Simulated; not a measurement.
# MnAl6: one candidate structure

Aim: relax MnAl6 from this start, structure listed in a database for this formula (Cmcm, No. 63), and see where it ends.

Computed with an electronic-structure code (DFT PBE, scalar-relativistic, plane waves, PAW, unless a step's input says otherwise).

1 further run of the same task is left out (it didn't finish).

## Step 1: Starting point

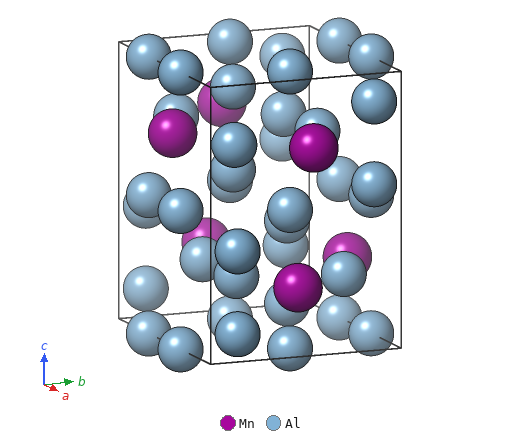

Start, viewed slightly off an axis; manganese purple, aluminium light blue. Atoms on the faces are drawn again on the opposite ones. The cell drawn here is the conventional one.

Structure file:

```cif
data_structure
_symmetry_space_group_name_H-M 'P 1'
_symmetry_Int_Tables_number 1
_cell_length_a 4.9104
_cell_length_b 4.9104
_cell_length_c 8.7573
_cell_angle_alpha 90.000
_cell_angle_beta 90.000
_cell_angle_gamma 81.091
_cell_volume 208.61
loop_
_atom_site_label
_atom_site_type_symbol
_atom_site_fract_x
_atom_site_fract_y
_atom_site_fract_z
_atom_site_occupancy
Mn1 Mn 0.45852 0.54148 0.75000 1
Mn2 Mn 0.54148 0.45852 0.25000 1
Al1 Al 0.60370 0.02920 0.75000 1
Al2 Al 0.39630 0.97080 0.25000 1
Al3 Al 0.32679 0.32679 0.00000 1
Al4 Al 0.67321 0.67321 0.50000 1
Al5 Al 0.67321 0.67321 0.00000 1
Al6 Al 0.32679 0.32679 0.50000 1
Al7 Al 0.85817 0.14183 0.10044 1
Al8 Al 0.14183 0.85817 0.60044 1
Al9 Al 0.85817 0.14183 0.39956 1
Al10 Al 0.14183 0.85817 0.89956 1
Al11 Al 0.02920 0.60370 0.25000 1
Al12 Al 0.97080 0.39630 0.75000 1
```

## Step 2: Quick check of gap, pressure and forces

input.yaml

```yaml
crystal:
  lattice:
    - [3.7313773884, -3.1920474463, 0.0]
    - [3.7313773884, 3.1920474463, 0.0]
    - [0.0, 0.0, 8.75733792]
  atoms:
    - { symbol: Mn, position: [0.45851624, 0.54148376, 0.75], spin: 4.0 }
    - { symbol: Mn, position: [0.54148376, 0.45851624, 0.25], spin: 4.0 }
    - { symbol: Al, position: [0.60370073, 0.0292023, 0.75] }
    - { symbol: Al, position: [0.39629927, 0.9707977, 0.25] }
    - { symbol: Al, position: [0.32678622, 0.32678622, 0.0] }
    - { symbol: Al, position: [0.67321378, 0.67321378, 0.5] }
    - { symbol: Al, position: [0.67321378, 0.67321378, 0.0] }
    - { symbol: Al, position: [0.32678622, 0.32678622, 0.5] }
    - { symbol: Al, position: [0.85817222, 0.14182778, 0.10044013] }
    - { symbol: Al, position: [0.14182778, 0.85817222, 0.60044013] }
    - { symbol: Al, position: [0.85817222, 0.14182778, 0.39955987] }
    - { symbol: Al, position: [0.14182778, 0.85817222, 0.89955987] }
    - { symbol: Al, position: [0.0292023, 0.60370073, 0.25] }
    - { symbol: Al, position: [0.9707977, 0.39629927, 0.75] }
basis:
  ecutwfc: 420
kpoints:
  mp_grid: { grid: [4, 4, 2] }
hamiltonian:
  xc: pbe
scf:
  occupations: { method: gaussian, width: 0.1 }
  lower_state_search: "off"
output:
  forces: true
  stress: true
  eigenvalues: true
  populations: true
magnetization:
  spin_polarized: true
```

On the command line:

```
> dft run input.yaml --threads 1 --pin off --max-ram 2560MiB --backend cpu --events-out ev --progress --plain --runs-dir out
```

What it wrote, shortened:

```text
Warning: RAYON_NUM_THREADS=1 ignored (pool sized by the plan → 1); use --threads N
[...]
Pseudopotentials: kind: paw
Pseudopotential: Mn, paw, valence charge 15, recommended cutoff 420 eV (normal), Mn.paw
Pseudopotential: Al, paw, valence charge 3, recommended cutoff 420 eV (normal), Al.paw
Functional definition: PBE
[...]
Crystal: 14 atoms, lattice volume = 208.613 Å³
Basis set: ecut = 420 eV, 4067 PW (Γ), exchange–correlation on 72×72×120 points (8 copies of the dense FFT grid, shifted against one another)
Bands: 51, of which v1, the nominal top of the filled ones, is band 33 counted from 1 (32 counted from 0)
Symmetry: 8 space group operations
Space group: Cmcm (ITA 63), of the structure as read, at distance tolerance 5.9e-5 Å
Magnetic group: BNS 63.457 (UNI 555), of the structure as read, at distance tolerance 5.9e-5 Å
k-points: 14 of 32
[...]
Starting moments: Σ|m| = 8 μB on 2 of 14 sites
[...]
SCF iter   1: F=—  HF=-14252.570886 eV  |F-HF|=—  |Δ(HF+E_count)|=         —  Δρ=1.30e-1 (↑3.16e-2 ↓1.30e-1)  dr2=5.05e1  dr2_m=1.13e1  M=1.729 μB ∫|m|=4.334 μB  β_m=0.30  ethr=3.10e-3  ⟨swp⟩=7.6  Hψ=6242  notcnv=0  defer=3
[...]
spin=Collinear: Kerker preconditioning applied to the charge; magnetization (m = ρ↑ − ρ↓) channel mixes plain (no charge-response kernel on spin).
[...]
spin-set hold released at iteration 2 (the charge has settled, or the pull on large starting moments outlasts its swing): the magnetisation degrees of freedom join the quasi-Newton model from the next iteration; the mixer history was flushed
[...]
WARN: the starting moments were not kept: the SCF closed with an absolute magnetisation of 6.6e-6 μB, where they sum to 8 μB in size (2 sites). That is at most 0.1 of that sum. Measured as dr2_m measures the in/out step, that magnetisation stands 2.6e-12 eV from none, at or under the [...]
SCF converged after 18 iterations
Magnetization: 0.0000 μB (33.0000 up, 33.0000 down)
Absolute magnetization: 0.0000 μB (∫|ρ↑−ρ↓|, with the PAW one-centre terms)
Spin contamination: 0.0000 ħ² per cell (⟨S²⟩ above its minimum at these occupations)
[...]
Free energy (F): -14249.987296 eV
[...]
E sigma→0 (E₀):  -14249.979439 eV
Entropy (-TS):   -0.015713 eV (-1.122 meV/atom)
Fermi energy:    9.549610 eV
[...]
--- Forces (eV/Å), atoms counted from 1 ---
  atom   1  Mn     0.00000000    -0.04976831    -0.00000000
  atom   2  Mn     0.00000000     0.04976831     0.00000000
  atom   3  Al     0.14466059    -0.06812715    -0.00000000
  atom   4  Al    -0.14466059     0.06812715     0.00000000
  atom   5  Al    -0.04094593    -0.00000000     0.00000000
  atom   6  Al     0.04094593    -0.00000000     0.00000000
  atom   7  Al     0.04094593     0.00000000    -0.00000000
  atom   8  Al    -0.04094593     0.00000000    -0.00000000
[...]
--- Stress (GPa, compression-positive) ---
        3.606970       0.000000      -0.000000
        0.000000       4.165442       0.000000
       -0.000000       0.000000       2.188367
  P = ⅓ Tr σ = 3.3203 GPa (33.203 kbar)
--- Band table (eV; the first three rows and the last of 28) ---
[...]
--- Löwdin populations: 14 sites ---
  site symbol       q [e]    m [muB]
     0     Mn     14.8023    -0.0000
     1     Mn     14.8023    -0.0000
     2     Al      2.9394     0.0000
     3     Al      2.9394     0.0000
     4     Al      3.0374     0.0000
     5     Al      3.0374     0.0000
     6     Al      3.0374     0.0000
     7     Al      3.0374     0.0000
     8     Al      2.9556     0.0000
     9     Al      2.9556     0.0000
    10     Al      2.9556     0.0000
    11     Al      2.9556     0.0000
    12     Al      2.9394     0.0000
    13     Al      2.9394     0.0000
  spilling = 0.010095 (of n_electrons = 66.000000)
```

Wall time 20 s (1 thread of Intel Xeon 6975P-C (Granite Rapids), shared host); peak memory 0.63 GiB.

Site by site:

| atom | Löwdin electrons |
| --- | --- |
| Mn1 | 14.80 |
| Mn2 | 14.80 |
| Al3 | 2.94 |
| Al4 | 2.94 |
| Al5 | 3.04 |
| Al6 | 3.04 |
| Al7 | 3.04 |
| Al8 | 3.04 |
| Al9 | 2.96 |
| Al10 | 2.96 |
| Al11 | 2.96 |
| Al12 | 2.96 |
| Al13 | 2.94 |
| Al14 | 2.94 |

The Löwdin counts miss 0.67 of the 66 electrons, which the atomic orbitals do not span, so they are no charges.

From the probe: pressure 3.3 GPa, largest force 0.18 eV/Å, gap on this mesh none (metal). The gap decides the next run's mesh: 8×8×4 points.

(Part 1 of 2 ends here.)
